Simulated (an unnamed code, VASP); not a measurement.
# Cross-check of YN between VASP and the unnamed code

One calculation is typed for both programs; each brings its own data sets and cutoff. How far apart do they land?

Program: the unnamed code. Level of theory: plane waves, with VASP 6.6.1 beside it; relaxation of cell and atoms at PBE and relaxation of cell and atoms at r2SCAN. Results are calculated unless marked as measured.

### 1. Starting point

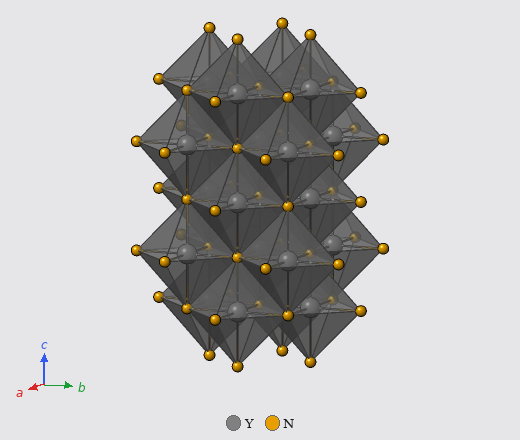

Start, viewed slightly off an axis; yttrium grey, nitrogen orange. 1×1×2 cells are drawn. This picture shows the conventional cell, with its axes. Some periodic images of atoms are drawn too.

Coordinates:

```xyz
2
Lattice="0.0000 2.4468 2.4468 2.4468 0.0000 2.4468 2.4468 2.4468 0.0000" Properties=species:S:1:pos:R:3 pbc="T T T"
Y     2.4468    2.4468    2.4468
N     0.0000    0.0000    0.0000
```

### 2. VASP: relaxation of cell and atoms, PBE

The relaxed volume is the usual yardstick between codes: its relative difference is about their pressure difference at one cell divided by the bulk modulus.

Lines of VASP's logs that name or quote its potential files are left out.

INCAR

```
SYSTEM = YN
PREC = Accurate
ENCUT = 560
EDIFF = 1E-06
NELM = 100
ISMEAR = -1
SIGMA = 0.05
LREAL = .FALSE.
ALGO = Normal
GGA = PE
NBANDS = 14
LASPH = .TRUE.
LORBIT = 11
LWAVE = .FALSE.
LCHARG = .FALSE.
KPAR = 2
IBRION = 2
NSW = 60
ISIF = 3
EDIFFG = -0.01
```

POSCAR

```
YN
1.0
    0.0000000000      2.4467500000      2.4467500000
    2.4467500000      0.0000000000      2.4467500000
    2.4467500000      2.4467500000      0.0000000000
Y N
1 1
Direct
    0.5000000000      0.5000000000      0.5000000000
    0.0000000000      0.0000000000      0.0000000000
```

KPOINTS

```
Automatic mesh
0
Gamma
8 8 8
0 0 0
```

The projector-augmented-wave data sets are Y_sv and N (PBE family, release 64).

On the command line:

```bash
> mpirun -np 2 vasp_std
```

Numbers of over 12 decimals in the logs are rounded to 6 here.

What it wrote:

```text
[banner, memory and clock lines left out]
running    2 mpi-ranks, on    1 nodes
 distrk:  each k-point on    1 cores,    2 groups
 distr:  one band on    1 cores,    1 groups

 POSCAR found type information on POSCAR Y N
 POSCAR found :  2 types and       2 ions
 LDA part: xc-table for (Slater+PW92), standard interpolation
 POSCAR, INCAR and KPOINTS ok, starting setup
 FFT: planning ... GRIDC
 FFT: planning ... GRID_SOFT
 FFT: planning ... GRID
 WAVECAR not read
 entering main loop
       N       E                     dE             d eps       ncg     rms          rms(c)
DAV:   1     0.535543889615E+02    0.53554E+02   -0.84800E+03   812   0.120E+03
DAV:   2    -0.179646325817E+02   -0.71519E+02   -0.65275E+02  1096   0.246E+02
DAV:   3    -0.218348549632E+02   -0.38702E+01   -0.38494E+01  1114   0.473E+01
DAV:   4    -0.219249101075E+02   -0.90055E-01   -0.90011E-01   978   0.583E+00
DAV:   5    -0.219269781269E+02   -0.20680E-02   -0.20680E-02  1012   0.700E-01    0.308E+01
DAV:   6    -0.184385624236E+02    0.34884E+01   -0.10124E+01   914   0.268E+01    0.331E+01
DAV:   7    -0.182520562597E+02    0.18651E+00   -0.93066E-01   960   0.718E+00    0.240E+01
DAV:   8    -0.182454423524E+02    0.66139E-02   -0.32616E-01  1058   0.497E+00    0.985E+00
DAV:   9    -0.182263391843E+02    0.19103E-01   -0.38268E-02   896   0.186E+00    0.121E+00
DAV:  10    -0.182268545157E+02   -0.51533E-03   -0.20449E-03  1042   0.382E-01    0.723E-01
DAV:  11    -0.182269701718E+02   -0.11566E-03   -0.24047E-04   908   0.160E-01    0.188E-01
DAV:  12    -0.182269670422E+02    0.31296E-05   -0.38274E-05  1024   0.477E-02    0.710E-03
DAV:  13    -0.182269670597E+02   -0.17532E-07   -0.80876E-07   656   0.946E-03
   1 F= -.18226967E+02 E0= -.18226734E+02  d E =-.182270E+02
 curvature:   0.00 expect dE= 0.000E+00 dE for cont linesearch  0.000E+00
 trial: gam= 0.00000 g(F)=  0.586E-59 g(S)=  0.278E-02 ort = 0.000E+00 (trialstep = 0.100E+01)
 search vector abs. value=  0.278E-02
 bond charge predicted
       N       E                     dE             d eps       ncg     rms          rms(c)
DAV:   1    -0.182452399211E+02   -0.18273E-01   -0.38035E-01  1250   0.462E+00    0.138E+00
DAV:   2    -0.182290361805E+02    0.16204E-01   -0.27773E-02  1060   0.130E+00    0.581E-01
DAV:   3    -0.182260672203E+02    0.29690E-02   -0.15369E-02  1288   0.772E-01    0.631E-01
DAV:   4    -0.182261936346E+02   -0.12641E-03   -0.10197E-03  1166   0.230E-01    0.426E-01
DAV:   5    -0.182267636178E+02   -0.56998E-03   -0.72611E-04  1296   0.150E-01    0.503E-02
DAV:   6    -0.182267637391E+02   -0.12132E-06   -0.39838E-05  1124   0.484E-02    0.349E-02
DAV:   7    -0.182267766328E+02   -0.12894E-04   -0.19728E-05  1322   0.305E-02    0.189E-03
DAV:   8    -0.182267767044E+02   -0.71658E-07   -0.36091E-07   548   0.441E-03
   2 F= -.18226777E+02 E0= -.18226574E+02  d E =0.190355E-03
 trial-energy change:    0.000190  1 .order    0.000165   -0.002782    0.003113
 step:   0.4656(harm=  0.4719)  dis= 0.00000  next Energy=   -18.227612 (dE=-0.645E-03)
 bond charge predicted
       N       E                     dE             d eps       ncg     rms          rms(c)
DAV:   1    -0.182328392603E+02   -0.60626E-02   -0.10867E-01  1262   0.247E+00    0.741E-01
DAV:   2    -0.182282649052E+02    0.45744E-02   -0.75957E-03  1040   0.684E-01    0.305E-01
DAV:   3    -0.182273966145E+02    0.86829E-03   -0.42271E-03  1302   0.413E-01    0.334E-01
DAV:   4    -0.182274288079E+02   -0.32193E-04   -0.32380E-04  1182   0.128E-01    0.224E-01
DAV:   5    -0.182276014938E+02   -0.17269E-03   -0.19709E-04  1296   0.785E-02    0.275E-02
DAV:   6    -0.182276003366E+02    0.11572E-05   -0.16503E-05  1118   0.312E-02    0.268E-02
DAV:   7    -0.182276069019E+02   -0.65653E-05   -0.54903E-06  1232   0.186E-02    0.116E-03
DAV:   8    -0.182276068274E+02    0.74450E-07   -0.17756E-07   498   0.334E-03
   3 F= -.18227607E+02 E0= -.18227388E+02  d E =-.639768E-03
 curvature:  -0.24 expect dE=-0.310E-07 dE for cont linesearch -0.310E-07
 trial: gam=-0.00683 g(F)=  0.589E-60 g(S)=  0.132E-06 ort = 0.191E-04 (trialstep = 0.893E+00)
 search vector abs. value=  0.106E-09
 reached required accuracy - stopping structural energy minimisation
```

OUTCAR, selected parts (step 2):

```text
ion  position               nearest neighbor table
   1  0.500  0.500  0.500-   2 2.45   2 2.45   2 2.45   2 2.45   2 2.45   2 2.45
   2  0.000  0.000  0.000-   1 2.45   1 2.45   1 2.45   1 2.45   1 2.45   1 2.45

  LATTYP: Found a face centered cubic cell.
 ALAT       =     4.8935000000

 Subroutine GETGRP returns: Found 48 space group operations
 (whereof 48 operations were pure point group operations)

The static configuration has the point symmetry O_h .

 Found     29 irreducible k-points:

   k-points           NKPTS =     29   k-points in BZ     NKDIM =     29   number of bands    NBANDS=     14

   dimension x,y,z NGX =    28 NGY =   28 NGZ =   28
   dimension x,y,z NGXF=    56 NGYF=   56 NGZF=   56

   ENCUT  =  560.0 eV  41.16 Ry    6.42 a.u.   6.68  6.68  6.68*2*pi/ulx,y,z

   NELECT =      16.0000    total number of electrons

 k-points in reciprocal lattice and weights: Automatic mesh
   0.00000000  0.00000000  0.00000000       0.002
   0.12500000  0.00000000  0.00000000       0.016
   0.25000000  0.00000000  0.00000000       0.016
   0.37500000  0.00000000  0.00000000       0.016
   0.50000000  0.00000000  0.00000000       0.008
   0.12500000  0.12500000  0.00000000       0.012
   0.25000000  0.12500000  0.00000000       0.047
   0.37500000  0.12500000  0.00000000       0.047
   0.50000000  0.12500000  0.00000000       0.047
[...]
-0.37500000  0.50000000  0.12500000       0.023
  -0.25000000  0.50000000  0.25000000       0.012

 average (electrostatic) potential at core
       1 -34.7162       2 -62.7144

 E-fermi :   4.2007

 k-point     1 :       0.0000    0.0000    0.0000
  band No.  band energies     occupation
    ...
      4     -16.4262      2.00000
      5      -8.7917      2.00000
      6       4.0985      1.77056
      7       4.0985      1.77056
      8       4.0985      1.77056
      9       7.2233      0.00000
     10       7.2233      0.00000
     11       7.2233      0.00000
     12       8.1651      0.00000
     13       9.1790      0.00000
    ...

 k-point     2 :       0.1250    0.0000    0.0000
  band No.  band energies     occupation
    ...
      4     -16.4384      2.00000
      5      -8.5329      2.00000
      6       3.1939      2.00000
      7       3.6059      1.99999
      8       3.6059      1.99999
      9       7.3312      0.00000
     10       7.5938      0.00000
     11       7.5938      0.00000
     12       9.0244      0.00000
     13       9.9308      0.00000
    ...

 k-point     3 :       0.2500    0.0000    0.0000
  band No.  band energies     occupation
    ...
      4     -16.4674      2.00000
      5      -7.9259      2.00000
      6       1.6799      2.00000
      7       2.7460      2.00000
      8       2.7460      2.00000
      9       7.7403      0.00000
     10       8.5455      0.00000
     11       8.5455      0.00000
     12      10.5578      0.00000
     13      11.5735      0.00000
    ...

  Total        0.0013484      0.0013484      0.0013484      0.0000000     -0.0000000     -0.0000000
  in kB        0.0732607      0.0732607      0.0732607      0.0000000     -0.0000000     -0.0000000
  external PRESSURE =       0.0732607 kB  Pullay stress =       0.0000000 kB

  energy-cutoff  :      560.00
  volume of cell :       29.49
      direct lattice vectors                 reciprocal lattice vectors
     0.000000000  2.452138213  2.452138213    -0.203903678  0.203903678  0.203903678
     2.452138213  0.000000000  2.452138213     0.203903678 -0.203903678  0.203903678
     2.452138213  2.452138213 -0.000000000     0.203903678  0.203903678 -0.203903678

 POSITION                                       TOTAL-FORCE (eV/Angst)
 -----------------------------------------------------------------------------------
      2.45214      2.45214      2.45214         0.000000     -0.000000      0.000000
      0.00000      0.00000      0.00000        -0.000000      0.000000     -0.000000
 -----------------------------------------------------------------------------------
    total drift:                                0.000000      0.000000      0.000000

  FREE ENERGIE OF THE ION-ELECTRON SYSTEM (eV)
  ---------------------------------------------------
  free  energy   TOTEN  =       -18.2276068274 eV

  energy  without entropy=      -18.2271692034  energy(sigma->0) =      -18.22738802

 reached required accuracy - stopping structural energy minimisation

 total charge
# of ion       s       p       d       f       tot
--------------------------------------------------
    1        2.192   6.527   1.048   0.091   9.858
    2        1.242   2.407   0.000   0.000   3.649
--------------------------------------------------
tot          3.434   8.933   1.048   0.091  13.507

[... 3 further parts left out ...]
```

CONTCAR:

```
YN
   1.00000000000000
     0.0000000000000000    2.4521382129838627    2.4521382129838627
     2.4521382129838627    0.0000000000000000    2.4521382129838627
     2.4521382129838627    2.4521382129838627   -0.0000000000000000
  Y               N
     1     1
Direct
     0.5000000000000000    0.5000000000000000    0.5000000000000000
     0.0000000000000000    0.0000000000000000    0.0000000000000000
```

### 3. The unnamed code: relaxation of cell and atoms, PBE

The unnamed code runs on its default PAW (the set named soft_2) files.

The same cell, functional, mesh and smearing now go to the unnamed code, which takes its cutoff from its data sets.

input.yaml

```yaml
crystal:
  lattice:
    - [0.0, 2.44675, 2.44675]
    - [2.44675, 0.0, 2.44675]
    - [2.44675, 2.44675, 0.0]
  atoms:
    - { symbol: "Y", position: [0.5, 0.5, 0.5] }
    - { symbol: "N", position: [0.0, 0.0, 0.0] }
hamiltonian:
  xc: pbe
  pseudopotentials: { kind: paw }
kpoints:
  mp_grid: { grid: [8, 8, 8] }
scf:
  occupations: { method: fermi_dirac, width: 0.05 }
relax:
  f_tol: 0.01
  max_steps: 60
  cell: { stress_tol: 0.05 }
output:
  forces: true
  stress: true
  write_density: true
  write_potential: true
  elf: true
  volumetric_format: npy
```

On the command line:

```bash
> dft run input.yaml --threads 4 --pin off --max-ram 9216MiB --backend cpu --events-out ev --progress --plain --runs-dir out
```

What it wrote:

```text
Engine: dft, aarch64-unknown-linux-gnu
Pseudopotentials: kind: paw
Pseudopotential: Y, paw, valence charge 11, recommended cutoff 420 eV (normal), Y.paw
Pseudopotential: N, paw, valence charge 5, recommended cutoff 420 eV (normal), N.paw
Functional definition: PBE
  parameter kappa = 0.804
  parameter beta = 0.066725
  exchange = pbe_x(kappa = kappa, mu = beta*pi^2/3)
  correlation = pbe_c(beta = beta)
Crystal: 2 atoms, lattice volume = 29.295 Å³
Basis set: ecut = 420 eV, 537 PW (Γ), exchange–correlation on 48×48×48 points (8 copies of the dense FFT grid, shifted against one another)
Bands: 12, of which v1, the nominal top of the filled ones, is band 8 counted from 1 (7 counted from 0)
Symmetry: 48 space group operations
Space group: Fm-3m (ITA 225), of the structure as read, at distance tolerance 3.1e-5 Å
k-points: 29 of 512
Non-local potential: Y, projectors of the file, l = 0: 3, l = 1: 2, l = 2: 2, l = 3: 1
Non-local potential: N, projectors of the file, l = 0: 2, l = 1: 2, l = 2: 1
PAW form: soft (Blöchl's): semilocal exchange-correlation on the pseudo side does not see the compensation charge
PAW one-centre angular grid: Y, 590 points (default); XC on 64 Gauss nodes
PAW one-centre angular grid: N, 110 points (default); XC on 64 Gauss nodes
Initial density: superposition of atomic densities (neutral atoms: chi_scale 0, normalization atom), corrected by the library's trained network
Initial wavefunctions: pseudopotential atomic-orbital guess
Functional: x = pbe(κ = 0.804, μ = 0.219515), c = pbe(β = 0.066725)
SCF iter   1: F=—  HF=-4236.078554 eV  |F-HF|=—  |Δ(HF+E_count)|=         —  Δρ=4.60e-4  dr2=3.93e-5  ethr=1.77e-3  ⟨swp⟩=5.4  Hψ=1826  notcnv=0
preconditioner: auto → none  [insulator: Δε(μ)=0.197 eV  Ē_g=16.985 eV  σ=0.050 eV  W_gap=0.76  n_scr=8 (ndim 8)  ℏωp=25.7 eV  f_vac=0.000  D(μ)=0.05/eV (n_scr^D=0)  ε∞_Penn≈3.3]
SCF iter   2: F=—  HF=-4236.078248 eV  |F-HF|=—  |Δ(HF+E_count)|=   3.06e-4  Δρ=2.03e-4  dr2=3.66e-6  ethr=2.46e-7  ⟨swp⟩=2.9  Hψ=888  notcnv=0
SCF iter   3: F=—  HF=-4236.078261 eV  |F-HF|=—  |Δ(HF+E_count)|=   1.33e-5  Δρ=1.09e-4  dr2=8.62e-7  ethr=2.29e-8  ⟨swp⟩=2.3  Hψ=561  notcnv=0
iter 4 did not close the SCF: its close was put off for the readings that it lacked (scf_convergence_deferred on its scf_iter line)
SCF iter   4: F=-4236.078267 eV  HF=-4236.078267 eV  |F-HF|=1.59e-10  |Δ(HF+E_count)|=   6.26e-6  Δρ=8.01e-6  dr2=1.06e-8  ethr=5.39e-9  ⟨swp⟩=2.0  Hψ=552  notcnv=0
iter 5 did not close the SCF: its close was put off for the readings that it lacked (scf_convergence_deferred on its scf_iter line)
SCF iter   5: F=-4236.078267 eV  HF=-4236.078267 eV  |F-HF|=6.95e-10  |Δ(HF+E_count)|=   6.10e-9  Δρ=3.03e-6  dr2=1.53e-9  ethr=6.61e-11  ⟨swp⟩=2.4  Hψ=499  notcnv=0
SCF iter   6: F=-4236.078267 eV  HF=-4236.078267 eV  |F-HF|=2.73e-12  |Δ(HF+E_count)|=  3.64e-10  Δρ=1.60e-7  dr2=6.40e-12  ethr=9.59e-12  ⟨swp⟩=4.0  Hψ=1627  notcnv=0
SCF 1 converged in 6 iterations: F = -4236.078267 eV  dr2 = 6.40e-12
  greatest PAW one-centre occupation: 0.993 electrons in one spin orbital (limit 2), on the Y atom at site 0 (counted from 0), in its partial waves of l = 0
relax step   1: F+E_penalty+E_count = -4236.07826727 eV  Δ(F+E_penalty+E_count) = +0.000e0 eV  max|allowed force component| = 6.442e-29 eV/Å  Δτ_max = 0.0000 Å  P = +1.264 GPa  Ω = 29.295 Å³  (6 SCF iters, accepted)
[...]
relax step   2: F+E_penalty+E_count = -4236.07725180 eV  Δ(F+E_penalty+E_count) = +1.015e-3 eV  max|allowed force component| = 3.195e-29 eV/Å  Δτ_max = 0.0000 Å  P = -1.352 GPa  Ω = 29.771 Å³  energy of the carried Pulay correction = -8.316e-4 eV  (6 SCF iters, dr2 threshold 2.00e-7 eV, rejected (line search))
[...]
relax step   3: F+E_penalty+E_count = -4236.07874956 eV  Δ(F+E_penalty+E_count) = -4.823e-4 eV  max|allowed force component| = 4.996e-30 eV/Å  Δτ_max = 0.0000 Å  P = -0.016 GPa  Ω = 29.523 Å³  energy of the carried Pulay correction = -4.001e-4 eV  (6 SCF iters, accepted)
[...]
relax step   4: F+E_penalty+E_count = -4236.07922503 eV  Δ(F+E_penalty+E_count) = -4.755e-4 eV  max|allowed force component| = 7.659e-30 eV/Å  Δτ_max = 0.0000 Å  P = +0.009 GPa  Ω = 29.523 Å³  stress off target by 8.62e-3 GPa  SCF on the basis re-selected at this cell (its energy is not comparable with the rows above)  (8 SCF iters)
basis re-selected at this cell: Δ(F+E_penalty+E_count) = -4.755e-4 eV, ΔP = +0.025 GPa vs the last step (what re-selecting the basis moved, of the pressure what is left beyond the Pulay correction that the steps carried, after the strain that the cell walked since its last selection, with what the two solves' SCF thresholds leave and, on support functions, any second-order correction that the steps lacked; it is no m [...]
SCF converged after 8 iterations
Free energy (F): -4236.079225 eV
Harris-Foulkes:  -4236.079225 eV  (|F-HF|=9.09e-13)
Internal energy: -4236.078801 eV  (E = F + TS)
E sigma→0 (E₀):  -4236.079013 eV
Entropy (-TS):   -0.000424 eV (-0.212 meV/atom)
Fermi energy:    11.930377 eV
--- Per-component energies (eV) ---
  E_band       = -52.544105
  E_kinetic    = 436.833633
  E_local      = -609.370230  (includes V_loc(G=0)·N_el)
  E_nonlocal   = 94.702726
  E_hartree    = 187.625143
  E_xc         = -235.540571
  E_vxc        = -278.260624  (∫ρ·V_xc dr)
  E_paw        = -2952.085873  (= ΣΔE_a)
  E_vpaw       = -71.699991  (= ΣTr[D̂ρ^β])
  E_aug_tail   = 0.000096  (compensation charges beyond the density's cutoff)
  E_ewald      = -1158.243725
  E_smearing   = -0.000424  (= −TS)
  E_closure    = 0.000000  (closes the sum)
  Σ components = -4236.079225   (vs F -4236.079225, Δ=0.00e0)
--- Forces (eV/Å), atoms counted from 1 ---
  atom   1  Y      0.00000000     0.00000000    -0.00000000
  atom   2  N     -0.00000000     0.00000000    -0.00000000
  max |Σ_I F_I| component: 1.41e-29 eV/Å
--- Stress (GPa, compression-positive) ---
        0.008622      -0.000000      -0.000000
       -0.000000       0.008622      -0.000000
       -0.000000      -0.000000       0.008622
  P = ⅓ Tr σ = 0.0086 GPa (0.086 kbar)
--- Band table (eV; the first three rows and the last of 29) ---
  k-point 0: bands = [... 4 lower, -1.0374, 11.8256, 11.8256, 11.8256, 14.9527, 14.9527, 14.9527, 15.8989]
  k-point 1: bands = [... 4 lower, -0.7826, 10.9248, 11.3334, 11.3334, 15.0611, 15.3230, 15.3230, 16.7547]
  k-point 2: bands = [... 4 lower, -0.1849, 9.4166, 10.4739, 10.4739, 15.4698, 16.2737, 16.2737, 18.2814]
  k-point 28: bands = [... 4 lower, -0.1464, 9.6996, 10.2785, 10.2785, 15.8038, 15.8038, 19.0337, 19.6677]
--- Relaxed structure (3 steps of the walk, 2 accepted, 1 SCFs on fresh bases) ---
  F+E_penalty+E_count = -4236.07922503 eV   max|allowed force component| = 7.659e-30 eV/Å   (the final SCF, on the basis selected at the relaxed cell)
  cell:  # Å, volume = 29.5234 Å³
    - [0, 2.453083, 2.453083]
    - [2.453083, 0, 2.453083]
    - [2.453083, 2.453083, 0]
  atoms:
    - { symbol: Y, position: [0.5, 0.5, 0.5] }
    - { symbol: N, position: [0, 0, 0] }
```

It took 1.2 s on 4 threads of Arm Neoverse V1, shared host; peak memory 0.3 GiB; 3.6 s of CPU time.

### 4. Side by side

Known differences besides the PAW data sets themselves: both relaxations stop at a tolerance, which leaves soft axes loose, and VASP keeps its plane-wave basis; the cutoff is 420 eV in the unnamed code and 560 eV in VASP; the unnamed code adds a Pulay correction to the stress that steers its cell, VASP none. Total energies have different zeros and are not compared.

The two programs side by side:

| quantity | unnamed code | VASP | difference |
| --- | --- | --- | --- |
| volume (Å³) | 29.52 | 29.49 | +0.12 % |
| edge a after relaxation, in the typed setting (Å) | 3.469 | 3.468 | +0.04 % |

The walks stopped with 0.01 GPa left in the unnamed code and 0.01 GPa in VASP; each walk ends within a tolerance, so the volume difference is uncertain by about these residues over the bulk modulus, most in soft cells.

[end of part 1 of 2]

[Lines on the potential files, build, host, timing and source positions are cut from VASP's logs without a mark.]

[Logs are printed without paths, hosts, clocks, repeated set-up lines and the standing remarks that a program may print on its own settings, such as how far it seeks lower states.]

[Hosts, paths, dates, database ids (printed as entryN), source tags and the programs' standing remarks are cut or masked in the printed files.]
